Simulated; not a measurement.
# Spectral function of monolayer Mg₂Al₂Se₅

A single sheet of Mg₂Al₂Se₅, cut from the crystal (space group P3̄m1), with relaxed atoms (a = 3.887 Å in the plane). On the left, the states along lines of the zone; on the right, cuts at fixed wave vector, each scaled to its own maximum. Taken from an LDA calculation by the program (a plane-wave cutoff of 420 eV and 12 × 12 × 1 k-points). Zero is the highest filled state on the path.

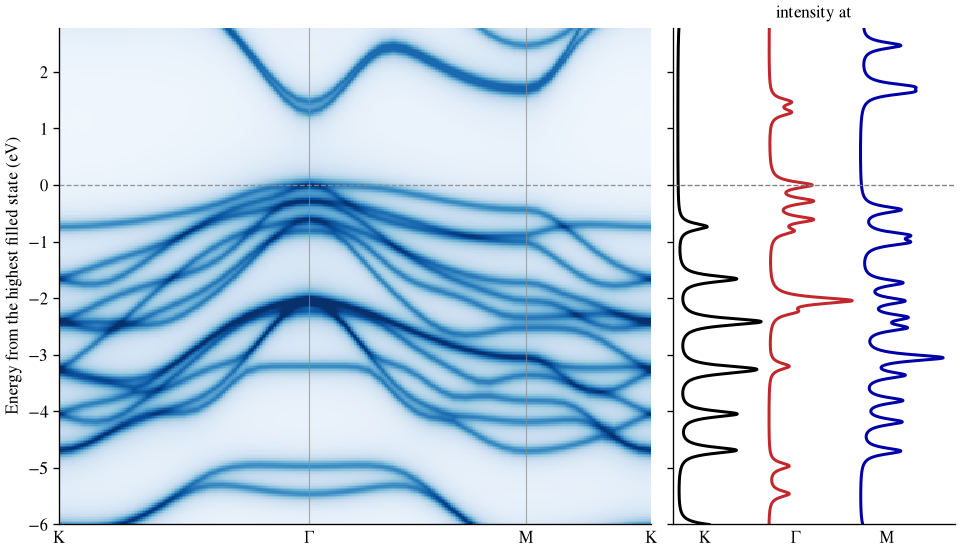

The gap on the path is 1.28 eV and direct, at Γ. The curve at K has its uppermost filled peaks at −0.74, −1.66 and −2.41 eV.

For this picture levels are drawn 140 meV wide (full width at half height), and joined by number between the computed points, so a crossing can look like a narrow gap; dark means much weight. Kohn–Sham levels stand in for the energies that photoemission would measure, and matrix elements, which fade or hide some bands in a real spectrum, are left out. Photoemission itself sees only the part below zero. Whether Mg₂Al₂Se₅ takes this crystal structure at room conditions isn't tested here. Gaps from this functional are too small as a rule. Spin–orbit coupling is left out.

Cost of the run (SCF, states at listed k-points, fields at the nuclei and DOS, LDA, Mg2Al2Se5, 9 atoms, k-mesh 12×12×1, cutoff 420 eV): 50 s of wall time on 2 threads of Arm Neoverse V1, shared host.
